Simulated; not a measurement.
## From LDA to G0W0: TiPbO3 (P4mm)

Aim: the quasiparticle gap of TiPbO3 (P4mm), starting from LDA.

Main program and level: unnamed code; LDA, then G0W0 on it, plane waves, PAW.

## 1. The structure

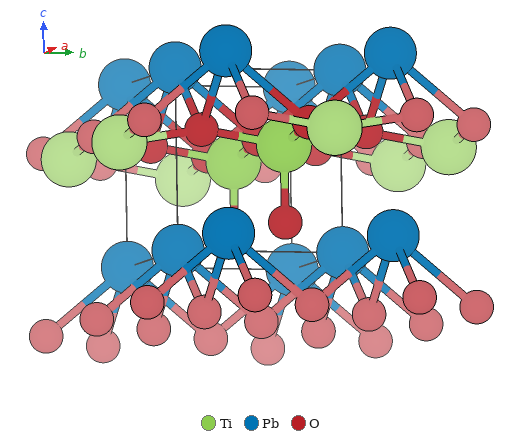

The cell as given, slightly off an axis (titanium green, lead blue, oxygen red). 2×1×1 cells are drawn. Some periodic images of atoms are drawn too.

The cell and positions come from the Crystallography Open Database and are kept as given unless a step says otherwise. Spin-orbit coupling is left out unless a step names it. The default PAW set here is soft_2. Its files were made with PBE.

## 2. The LDA band structure

Levels along a band path and on the mesh show where this functional puts the band edges.

This step: DFT, LDA, plane waves, PAW.

Input file input.yaml:

```yaml
crystal:
  lattice:
    - [3.8992, 0.0, 0.0]
    - [0.0, 3.8992, 0.0]
    - [0.0, 0.0, 4.1499]
  atoms:
    - { symbol: Ti, position: [0.5, 0.5, 0.5382] }
    - { symbol: Pb, position: [0.0, 0.0, 0.0] }
    - { symbol: O, position: [0.5, 0.5, 0.113] }
    - { symbol: O, position: [0.5, 0.0, 0.615] }
    - { symbol: O, position: [0.0, 0.5, 0.615] }
kpoints:
  mp_grid: { grid: [6, 6, 6] }
  band_path:
    path:
      - [[0.0, 0.0, 0.0], [0.0, 0.5, 0.0], [0.5, 0.5, 0.0], [0.0, 0.0, 0.0], [0.0, 0.0, 0.5], [0.0, 0.5, 0.5], [0.5, 0.5, 0.5], [0.0, 0.0, 0.5]]
      - [[0.0, 0.5, 0.0], [0.0, 0.5, 0.5]]
      - [[0.5, 0.5, 0.0], [0.5, 0.5, 0.5]]
    npoints: 10
hamiltonian:
  xc: lda
scf:
  occupations: { method: fermi_dirac, width: 0.02 }
  n_extra_bands: 5
output:
  eigenvalues: true
  write_density: true
  write_potential: true
  elf: true
  volumetric_format: npy
```

On the command line:

```sh
$ dft run input.yaml --threads 3 --pin off --max-ram 92160MiB --backend cuda --events-out ev --progress --plain --runs-dir out --devices 1 --max-vram 13GiB  # rebuilt from the run's record
```

Numbers of over 12 decimals in the logs are rounded to 6 here.

Log:

```text
scf.n_extra_bands = 5 over 22 filled bands (N_el = 44.0): the run solves 27 bands
GPUs: using 1 of 1 available (devices: 1).
Engine: dft, x86_64-unknown-linux-gnu
Pseudopotentials: kind: paw
Pseudopotential: Ti, paw, valence charge 12, recommended cutoff 420 eV (normal), Ti.paw
Pseudopotential: Pb, paw, valence charge 14, recommended cutoff 420 eV (normal), Pb.paw
Pseudopotential: O, paw, valence charge 6, recommended cutoff 420 eV (normal), O.paw
Functional definition: SPW92
  exchange = slater_x
  correlation = pw_c
device memory: the entry about to start is reckoned to put 1.7 GiB on a device that reports 41.2 GiB free (of which the cap on the GPU budget leaves the run 13.0 GiB)
GPU FFT provider: cuFFT
GPU libraries: cuBLAS 13.8.2, cuFFT 12.4.0, cuSOLVER 12.3.4
Crystal: 5 atoms, lattice volume = 63.094 Å³
Basis set: ecut = 420 eV, 1261 PW (Γ)
Bands: 27, of which v1, the nominal top of the filled ones, is band 22 counted from 1 (21 counted from 0)
Symmetry: 8 space group operations
Space group: P4mm (ITA 99), of the structure as read, at distance tolerance 4.0e-5 Å
k-points: 40 of 216 (time reversal used)
Non-local potential: Ti, projectors of the file, l = 0: 3, l = 1: 2, l = 2: 3, l = 3: 1
Non-local potential: Pb, projectors of the file, l = 0: 2, l = 1: 2, l = 2: 2, l = 3: 2
Non-local potential: O, projectors of the file, l = 0: 2, l = 1: 2, l = 2: 1
PAW form: soft (Blöchl's): semilocal exchange-correlation on the pseudo side does not see the compensation charge
PAW frozen core: Ti, regenerated for the run's functional, and the local potential with it (the file was generated under x = pbe(κ = 0.804, μ = 0.219515), c = pbe(β = 0.066725))
PAW frozen core: Pb, regenerated for the run's functional, and the local potential with it (the file was generated under x = pbe(κ = 0.804, μ = 0.219515), c = pbe(β = 0.066725))
PAW frozen core: O, regenerated for the run's functional, and the local potential with it (the file was generated under x = pbe(κ = 0.804, μ = 0.219515), c = pbe(β = 0.066725))
PAW one-centre angular grid: Ti, 590 points (default); XC on 64 Gauss nodes
PAW one-centre angular grid: Pb, 590 points (default); XC on 64 Gauss nodes
PAW one-centre angular grid: O, 110 points (default); XC on 64 Gauss nodes
Initial density: superposition of atomic densities (neutral atoms: chi_scale 0, normalization atom), corrected by the library's trained network
Initial wavefunctions: pseudopotential atomic-orbital guess
GPU buffer pool allocated for 21870 grid points (all kernels)
GPU transforms: local potential and band sums: pruned to the plane-wave sphere, on 25×27×27
Functional: x = slater, c = lda
SCF iter   1: F=—  HF=-15722.845156 eV  |F-HF|=—  |Δ(HF+E_count)|=         —  Δρ=2.01e-2  dr2=2.41e-1  ethr=1.77e-3  ⟨swp⟩=6.8  Hψ=5300  notcnv=0
preconditioner: auto → Resta (q_TF=auto, 2.569 Å⁻¹)  ε∞=6.0  [insulator: Δε(μ)=1.530 eV  Ē_g=12.515 eV  σ=0.020 eV  W_gap=1.00  n_scr=18 (ndim 8)  ℏωp=28.0 eV  f_vac=0.000  D(μ)=0.00/eV (n_scr^D=0)  ε∞_Penn≈6.0]
SCF iter   2: F=—  HF=-15722.796411 eV  |F-HF|=—  |Δ(HF+E_count)|=   4.87e-2  Δρ=5.80e-3  dr2=2.34e-2  ethr=5.48e-4  ⟨swp⟩=2.3  Hψ=1764  notcnv=0  defer=40
SCF iter   3: F=—  HF=-15722.791428 eV  |F-HF|=—  |Δ(HF+E_count)|=   4.98e-3  Δρ=1.65e-3  dr2=1.37e-3  ethr=5.32e-5  ⟨swp⟩=2.0  Hψ=1556  notcnv=0  defer=40
SCF iter   4: F=—  HF=-15722.791152 eV  |F-HF|=—  |Δ(HF+E_count)|=   2.76e-4  Δρ=1.92e-4  dr2=1.30e-5  ethr=3.11e-6  ⟨swp⟩=2.0  Hψ=1334  notcnv=0  defer=40
SCF iter   5: F=—  HF=-15722.791068 eV  |F-HF|=—  |Δ(HF+E_count)|=   8.38e-5  Δρ=3.17e-5  dr2=8.13e-7  ethr=2.96e-8  ⟨swp⟩=2.0  Hψ=1480  notcnv=0  defer=40
SCF iter   6: F=-15722.791068 eV  HF=-15722.791068 eV  |F-HF|=2.39e-8  |Δ(HF+E_count)|=   3.55e-8  Δρ=9.36e-6  dr2=4.99e-8  ethr=2.27e-10  ⟨swp⟩=7.9  Hψ=3756  notcnv=0
SCF 1 converged in 6 iterations: F = -15722.791068 eV  dr2 = 4.99e-8
  greatest PAW one-centre occupation: 0.999 electrons in one spin orbital (limit 2), on the Ti atom at site 0 (counted from 0), in its partial waves of l = 0
device memory: the entry about to start is reckoned to put 2.2 GiB on a device that reports 41.1 GiB free (of which the cap on the GPU budget leaves the run 13.0 GiB)
NSCF: frozen V_eff on 93 k-points, pencils in batches of 32, up to order 120
SCF converged after 6 iterations
Free energy (F): -15722.791068 eV
Harris-Foulkes:  -15722.791068 eV  (|F-HF|=2.39e-8)
Internal energy: -15722.791068 eV  (E = F + TS)
E sigma→0 (E₀):  -15722.791068 eV
Fermi energy:    10.840136 eV
--- Per-component energies (eV) ---
  E_band       = -186.067749
  E_kinetic    = 1081.609573
  E_local      = -2690.624981  (includes V_loc(G=0)·N_el)
  E_nonlocal   = 510.912477
  E_hartree    = 1029.104844
  E_xc         = -535.561758
  E_vxc        = -537.591073  (∫ρ·V_xc dr)
  E_paw        = -11536.747558  (= ΣΔE_a)
  E_vpaw       = -608.593513  (= ΣTr[D̂ρ^β])
  E_aug_tail   = 0.007621  (compensation charges beyond the density's cutoff)
  E_ewald      = -3582.030289
  E_core_change = 0.539001  (= ΣΔE_core)
  E_smearing   = -0.000000  (= −TS)
  E_closure    = -0.000000  (closes the sum)
  Σ components = -15722.791068   (vs F -15722.791068, Δ=0.00e0)
--- Band table (eV; the first three rows and the last of 40) ---
  k-point 0: bands = [... 18 lower, 8.1504, 8.2202, 8.6374, 8.6374, 11.7026, 12.7880, 12.7880, 14.2440, ... 1 higher]
  k-point 1: bands = [... 18 lower, 8.1109, 8.1251, 8.6842, 8.6842, 11.7021, 12.9981, 12.9981, 14.2471, ... 1 higher]
  k-point 2: bands = [... 18 lower, 8.0343, 8.7532, 8.7532, 8.9023, 11.7011, 13.4265, 13.4265, 13.5618, ... 1 higher]
  k-point 39: bands = [... 18 lower, 5.9870, 9.2733, 9.2733, 9.4810, 13.4252, 13.4252, 13.7153, 16.5268, ... 1 higher]
```

The job ended after 4.1 s (1 × NVIDIA H100 80GB HBM3 (shared by 6 runs) with 3 threads of AMD EPYC 7R13 (Zen 3), shared host; peak memory 0.94 GiB; 5.1 s of CPU time).

The column dr2 measures how far the density is from self-consistency, as an energy; F and HF (Harris–Foulkes) agree once it is small.

This step gave:

```yaml
filled_bands: 22
gap: 1.700 eV
valence_top_at: X
conduction_bottom_at: Z
least_direct_gap: 2.106 eV
```

Over mesh and path the gap is 1.700 eV, from k = (0.000, 0.500, 0.000) to k = (0.000, 0.000, 0.500). The least direct gap found is 2.106 eV, at k = (0.000, 0.000, 0.500).

The electronic bands at the labelled points (eV, zero at the top of the highest nominally filled band):

| point | band 19 | band 20 | band 21 | band 22 | band 23 | band 24 | band 25 | band 26 |
| --- | --- | --- | --- | --- | --- | --- | --- | --- |
| Γ | -1.85 | -1.78 | -1.36 | -1.36 | 1.70 | 2.79 | 2.79 | 4.24 |
| X | -2.14 | -2.07 | -1.69 | 0.00 | 2.91 | 2.94 | 3.26 | 3.45 |
| M | -2.80 | -2.11 | -1.77 | -0.49 | 3.23 | 3.40 | 3.40 | 3.94 |
| Γ | -1.85 | -1.78 | -1.36 | -1.36 | 1.70 | 2.79 | 2.79 | 4.24 |
| Z | -2.00 | -1.22 | -1.22 | -0.41 | 1.70 | 2.66 | 3.65 | 3.65 |
| R | -2.85 | -2.03 | -1.15 | -0.79 | 3.07 | 3.68 | 3.76 | 4.65 |
| A | -4.01 | -0.73 | -0.73 | -0.52 | 3.42 | 3.42 | 3.71 | 6.53 |
| Z | -2.00 | -1.22 | -1.22 | -0.41 | 1.70 | 2.66 | 3.65 | 3.65 |
| jump to X | -2.14 | -2.07 | -1.69 | 0.00 | 2.91 | 2.94 | 3.26 | 3.45 |
| R | -2.85 | -2.03 | -1.15 | -0.79 | 3.07 | 3.68 | 3.76 | 4.65 |
| jump to M | -2.80 | -2.11 | -1.77 | -0.49 | 3.23 | 3.40 | 3.40 | 3.94 |
| A | -4.01 | -0.73 | -0.73 | -0.52 | 3.42 | 3.42 | 3.71 | 6.53 |

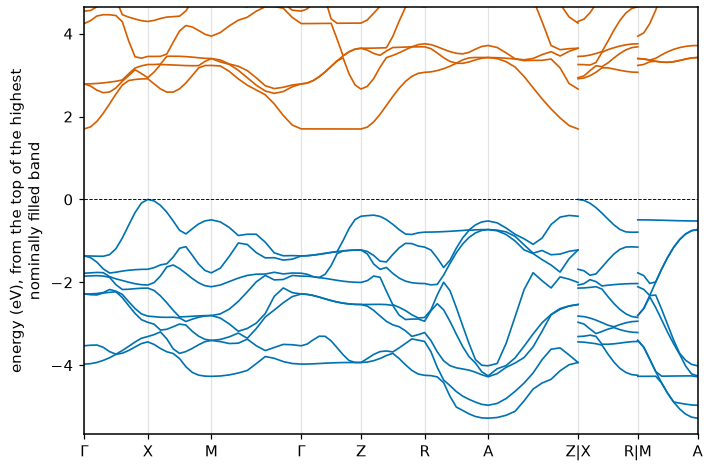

Electronic bands along the path; lines of filled and empty bands in two colours.

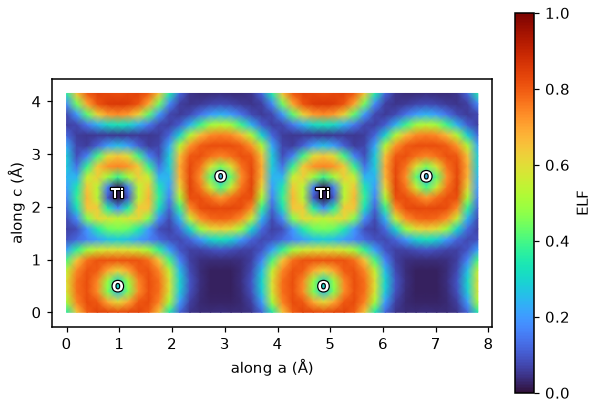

ELF in the ac plane at fractional y = 0.500, with atoms of Ti and O within 0.2 Å of it. It is the smooth field of the valence electrons, not physical close to the nuclei. The map starts off the cell's origin, so that atoms lie inside it.

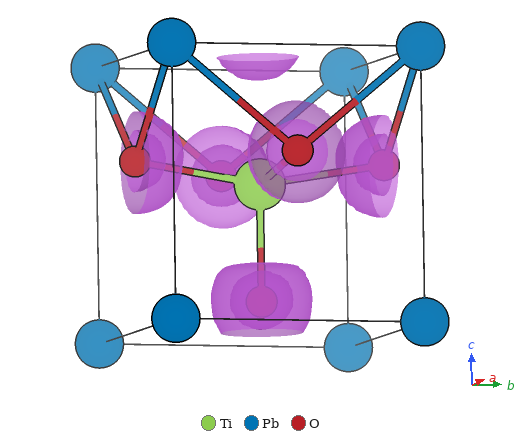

Surface of ELF = 0.78. Bonds to atoms that aren't drawn are left out.

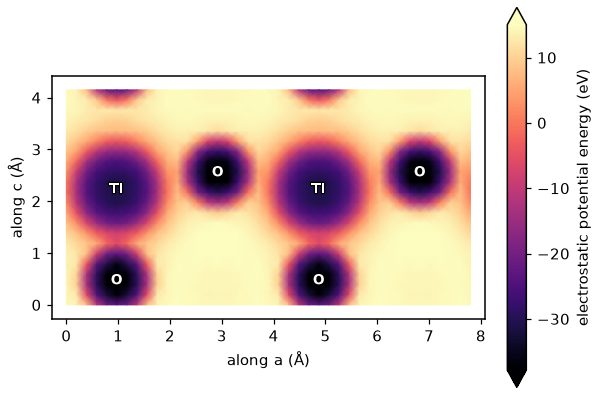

Electrostatic potential energy in the ac plane at fractional y = 0.500, with atoms of Ti and O within 0.2 Å of it. With pseudopotentials it is smooth inside the atoms' cores, unlike the true potential. The map starts off the cell's origin, so that atoms lie inside it.

## 3. G0W0 on the 4×4×4 mesh

G0W0 replaces the xc potential by a self-energy built once from the orbitals of the start. Levels are corrected in the window of bands that the input names, at points of the mesh.

This step: G0W0 on LDA, plane waves, PAW.

input.yaml, the sections that differ from step 2:

```yaml
kpoints:
  mp_grid: { grid: [4, 4, 4] }
scf:
  occupations: { method: fixed }
gw:
  n_empty_bands: 499
  ecut_chi: 230.0
  qp_bands: [v2, c2]
  qp_kpoints: band_edges
  screening: { model: contour_deformation }
# crystal, hamiltonian: as in step 2
# output: removed
```

Log:

```text
GPUs: using 1 of 1 available (devices: 1).
[...]
GPU FFT provider: cuFFT
GPU libraries: cuBLAS 13.8.2, cuFFT 12.4.0, cuSOLVER 12.3.4
Crystal: 5 atoms, lattice volume = 63.094 Å³
Basis set: ecut = 420 eV, 1261 PW (Γ)
Bands: 27, of which v1, the nominal top of the filled ones, is band 22 counted from 1 (21 counted from 0)
Symmetry: 8 space group operations
[...]
k-points: 18 of 64 (time reversal used)
[...]
GPU buffer pool allocated for 21870 grid points (all kernels)
[...]
SCF iter   1: F=—  HF=-15722.839436 eV  |F-HF|=—  |Δ(HF+E_count)|=         —  Δρ=1.99e-2  dr2=2.35e-1  ethr=1.77e-3  ⟨swp⟩=4.6  Hψ=2029  notcnv=0  defer=38
[...]
SCF iter   8: F=-15722.786168 eV  HF=-15722.786168 eV  |F-HF|=1.22e-8  |Δ(HF+E_count)|=   2.82e-8  Δρ=5.02e-6  dr2=2.38e-8  ethr=2.27e-10  ⟨swp⟩=7.7  Hψ=1589  notcnv=0
SCF 1 converged in 8 iterations: F = -15722.786168 eV  dr2 = 2.38e-8
[...]
NSCF: frozen V_eff on 18 k-points, pencils in batches of 32, up to order 108
the band table was solved once the SCF had ended and its energy, with any forces and stress, was formed, with the checks that follow a solve (2057 applications of the Hamiltonian). They found nothing against the state; the energy, forces and stress were not computed again (output.eigenvalues in the input reference)
[...]
NSCF: frozen V_eff on 18 k-points
G₀W₀ screening: q 1/18
[... further progress lines ...]
SCF converged after 8 iterations
Free energy (F): -15722.786168 eV
[...]
Internal energy: -15722.786168 eV  (E = F + TS)
E sigma→0 (E₀):  -15722.786168 eV
Fermi energy:    10.003181 eV
[...]
--- Band table (eV; the first three rows and the last of 18) ---
  k-point 0: bands = [... 18 lower, 8.1508, 8.2247, 8.6382, 8.6382, 11.7023, 12.7888, 12.7888, 14.2438, ... 1 higher]
  k-point 1: bands = [... 18 lower, 8.0723, 8.4048, 8.7224, 8.7224, 11.7012, 13.2115, 13.2115, 14.2498, ... 1 higher]
  k-point 2: bands = [... 18 lower, 7.9983, 8.7821, 8.7821, 9.5952, 11.7002, 12.6639, 13.6503, 13.6503, ... 1 higher]
  k-point 17: bands = [... 18 lower, 5.9905, 9.2763, 9.2763, 9.4820, 13.4258, 13.4258, 13.7150, 16.5282, ... 1 higher]
--- G₀W₀: contour deformation, 7 samples at zero and on the imaginary axis and 1 off it, 64 q-points, 499 empty bands' worth ---
  eigenvalues of the whole cell's RPA ε∞ on this k-mesh (on a slab, of 1 + 4πα/V) = 6.7561, 7.3445, 7.3445; static W/v taken at q = 0 is 0.139666
  gw.qp_kpoints: band_edges: 14 of 18 stored k-points solved, in 2 passes; an edge of the gap read off the rows below is read off those points alone
    valence top: of the k-points left out ik 16 came nearest to being solved in a further pass, in band 22 (counted from 1, as in the quasiparticle table): it holds the edge there only if its correction is more favourable than any solved in that band by at least 0.467 eV; those differ by 0.060 eV
    conduction bottom: of the k-points left out ik 14 came nearest to being solved in a further pass, in band 24 (counted from 1, as in the quasiparticle table): it holds the edge there only if its correction is more favourable than any solved in that band by at least 0.850 eV; those differ by 0.746 eV
    ik  band        ε_KS         Σx   Σc(E_QP)       V_xc       Z   E_QP_lin       E_QP  E_QP is
     0    21      8.6382   -25.4711     4.2652   -20.8268  0.7157     8.2563     8.2591  root
     0    22      8.6382   -25.4711     4.2652   -20.8268  0.7157     8.2563     8.2591  root
     0    23     11.7023   -12.7533    -7.2316   -21.2871  0.7279    13.0389    13.0045  root
     0    24     12.7888   -13.9189    -6.6382   -21.7847  0.7220    14.0479    14.0163  root
     1    21      8.7224   -25.7016     4.2612   -21.0549  0.7177     8.3341     8.3369  root
     1    22      8.7224   -25.7016     4.2612   -21.0549  0.7177     8.3341     8.3369  root
     1    23     11.7012   -12.7183    -7.2413   -21.2637  0.7278    13.0398    13.0052  root
     1    24     13.2115   -14.2436    -7.0127   -22.5088  0.7093    14.5021    14.4640  root
     2    21      8.7821   -25.8179     4.2395   -21.1941  0.7188     8.3952     8.3978  root
     2    22      9.5952   -24.0210     2.8576   -20.7535  0.7419     9.1828     9.1852  root
     2    23     11.7002   -12.6829    -7.2511   -21.2398  0.7277    13.0406    13.0059  root
     2    24     12.6639    -9.5670    -3.9000   -14.0321  0.8134    13.2321    13.2290  root
     3    21      8.2481   -26.1698     4.2725   -21.5064  0.7149     7.8543     7.8572  root
     3    22      8.8142   -23.3483     3.2582   -19.6906  0.7339     8.4119     8.4146  root
     3    23     12.5446   -13.9900    -7.1764   -22.3955  0.7093    13.8094    13.7736  root
     3    24     12.6931   -14.0375    -6.8279   -22.1569  0.7234    14.0188    13.9846  root
     4    21      8.4568   -25.0020     4.3397   -20.2629  0.7085     8.0540     8.0574  root
     4    22      9.1808   -23.8973     3.1438   -20.3611  0.7346     8.7859     8.7884  root
     4    23     12.5172   -13.8496    -7.1830   -22.2628  0.7103    13.7832    13.7475  root
     4    24     13.0921   -14.3020    -7.0087   -22.5929  0.7140    14.4120    14.3743  root
     6    21      8.3190   -26.2534     4.2646   -21.6125  0.7148     7.9401     7.9427  root
     6    22     10.0032   -23.8585     2.5530   -20.9149  0.7460     9.6106     9.6126  root
     6    23     12.9137   -14.2151    -6.7284   -22.1835  0.7168    14.1873    14.1537  root
     6    24     12.9385    -9.6648    -4.0401   -14.2981  0.8091    13.5353    13.5316  root
     7    21      8.5332   -24.6762     4.1726   -20.1066  0.7117     8.1330     8.1362  root
     7    22      9.5289   -23.3555     2.5423   -20.4150  0.7444     9.1285     9.1307  root
     7    23     13.1767   -14.1852    -7.5162   -22.9037  0.6942    14.4217    14.3791  root
     7    24     13.2960   -14.4584    -7.0769   -22.7935  0.7054    14.5939    14.5542  root
     8    21      8.8520   -22.2119     2.0296   -19.7786  0.7489     8.4458     8.4482  root
     8    22      9.2143   -25.6964     4.3586   -20.9471  0.7139     8.8209     8.8237  root
     8    23     13.0676   -13.6749    -7.3328   -22.1957  0.7028    14.2950    14.2556  root
     8    24     13.6853   -14.7346    -7.4688   -23.4746  0.6921    15.0037    14.9565  root
     9    21      8.7178   -25.2981     4.3728   -20.5549  0.7082     8.3446     8.3474  root
     9    22      9.1634   -23.7873     2.9517   -20.4463  0.7356     8.7718     8.7741  root
     9    23     12.6419   -13.9588    -6.7551   -21.9803  0.7240    13.9414    13.9083  root
     9    24     12.7577   -14.2454    -6.8884   -22.4242  0.7191    14.0833    14.0482  root
    10    21      8.7738   -25.3428     4.3548   -20.6095  0.7095     8.3925     8.3953  root
    10    22      8.8908   -23.3457     2.9182   -20.0279  0.7359     8.4886     8.4912  root
    10    23     12.5963   -12.5587    -6.6488   -20.3469  0.7310    13.7631    13.7357  root
    10    24     13.0007   -14.0022    -7.2139   -22.5273  0.7144    14.3516    14.3118  root
[...]
13    21      8.6722   -23.2618     3.5352   -19.3018  0.7280     8.2441     8.2474  root
    13    22      8.9320   -25.3412     4.3670   -20.5979  0.7102     8.5529     8.5557  root
    13    23     12.8914   -13.2902    -6.9560   -21.5039  0.7245    14.1832    14.1490  root
    13    24     13.1586   -13.4493    -7.0674   -21.6817  0.7104    14.3584    14.3236  root
    15    21      8.2290   -21.8044     2.0642   -19.2998  0.7466     7.7851     7.7886  root
    15    22      9.5088   -26.0189     4.3412   -21.3272  0.7135     9.1561     9.1583  root
    15    23     13.2338   -12.1463    -6.9442   -20.1939  0.7209    14.3692    14.3372  root
    15    24     13.4008   -14.8481    -7.1938   -23.2932  0.7001    14.6927    14.6521  root
    17    21      9.2763   -25.7585     4.3082   -21.0645  0.7145     8.8879     8.8905  root
    17    22      9.4820   -25.9379     4.3413   -21.2462  0.7132     9.1295     9.1317  root
    17    23     13.4258   -13.4887    -7.7602   -22.5559  0.7042    14.7800    14.7329  root
    17    24     13.4258   -13.4887    -7.7602   -22.5559  0.7042    14.7800    14.7329  root
```

It took 25 s on 1 × NVIDIA H100 80GB HBM3 (shared by 6 runs) with 3 threads; peak memory 2 GiB.

Numbers from this step:

```
bands summed                                    : 521
RPA ε∞ on this mesh (eigenvalues)               : 6.756, 7.344, 7.344
plane waves in the screening matrix             : 487
q-points in the mesh                            : 64
G0W0 gap over the corrected points              : 3.392 eV
k of the valence top                            : 0, -0.5, 0
k of the conduction bottom                      : 0, 0, 0
starting gap on the mesh                        : 1.697 eV
Z at the valence top                            : 0.7460
Z at the conduction bottom                      : 0.7279
least direct G0W0 gap over the corrected points : 3.821 eV
```

Over 14 of 18 irreducible mesh points the G0W0 gap is 3.392 eV, from k = (0.000, -0.500, 0.000) to k = Γ. The LDA gap of this run on the mesh is 1.697 eV. Other states bound it: the two that bound the G0W0 gap lie 1.699 eV apart in LDA, so state for state the correction is 3.392 − 1.699 = +1.693 eV, while gap against gap it is 3.392 − 1.697 = +1.695 eV. The start of this run differs from the step before in mesh (6×6×6 and 4×4×4).

Labels follow the order of the start: v1 is the top filled band, c1 the lowest empty one; levels that stay degenerate share a row, the window can cut a multiplet, doubted levels are not marked in this list, bands outside the window were not corrected, and the list may be a part of the corrected levels. The levels before and after the correction (eV, zero at the valence-band top of each column):

|  | conduction bottom | valence top |
| --- | --- | --- |
| Kohn-Sham | 1.70 | 0.00 |
| G0W0 | 3.39 | 0.00 |

|  | level | occupation | energy (eV) |
| --- | --- | --- | --- |
| Kohn-Sham | Γ v2-v1 | 2 | -1.365 |
| Kohn-Sham | Γ c1 | 0 | 1.699 |
| Kohn-Sham | Γ c2 | 0 | 2.786 |
| Kohn-Sham | (0 -0.5 0) v2 | 2 | -1.684 |
| Kohn-Sham | (0 -0.5 0) v1 | 2 | 0.000 |
| Kohn-Sham | (0 -0.5 0) c1 | 0 | 2.911 |
| Kohn-Sham | (0 -0.5 0) c2 | 0 | 2.935 |
| G0W0 | Γ v2-v1 | 2 | -1.353 |
| G0W0 | Γ c1 | 0 | 3.392 |
| G0W0 | Γ c2 | 0 | 4.404 |
| G0W0 | (0 -0.5 0) v2 | 2 | -1.670 |
| G0W0 | (0 -0.5 0) v1 | 2 | 0.000 |
| G0W0 | (0 -0.5 0) c1 | 0 | 4.541 |
| G0W0 | (0 -0.5 0) c2 | 0 | 3.919 |

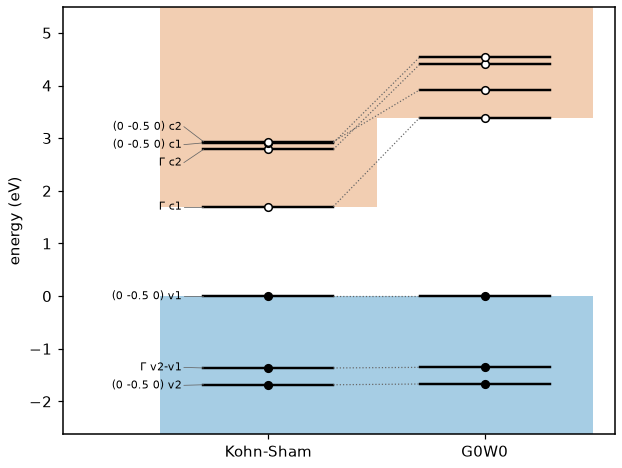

Levels before and after the correction. Shaded: valence and conduction bands. Filled marks are occupied levels, open marks empty ones.

The parts of the quasiparticle energy for the two states that bound the G0W0 gap, in eV on the run's own scale (QP = start + Σx + Σc − Vxc, with Σc at the quasiparticle energy):

| edge | k | band | start | Σx | Σc | Vxc | Z | QP |
| --- | --- | --- | --- | --- | --- | --- | --- | --- |
| valence top | (0.000, -0.500, 0.000) | 22 | 10.003 | −23.858 | 2.553 | −20.915 | 0.746 | 9.613 |
| conduction bottom | Γ | 23 | 11.702 | −12.753 | −7.232 | −21.287 | 0.728 | 13.005 |

(Part 1 of 2 ends here.)

[Paths, hosts, dates, memory and timing lines, banners, echoed tables and standing remarks are left out of the program output.]

[Logs are printed without paths, hosts, clocks, repeated set-up lines and the standing remarks that a program may print on its own settings, such as how far it seeks lower states.]

[Runs of the session that timed out or met a known fault of the program may be left out.]

[Cells called generated may have been cut or substituted from an entry of the Crystallography Open Database or the Materials Project.]

[Hosts, paths, dates, database ids (printed as entryN), source tags and the programs' standing remarks are cut or masked in the printed files.]

[Where an RPA ε∞ is given, it is that of the G0W0 mesh and is not shown converged in it. Names of k-points follow the symmetry that the program found, which can be lower than the space group named. Band edges on a path are those of the sampled points; other points can move an edge, and change direct to indirect where valleys lie close.]

[Hybrid gaps are those of their k-mesh and are not shown converged in it.]
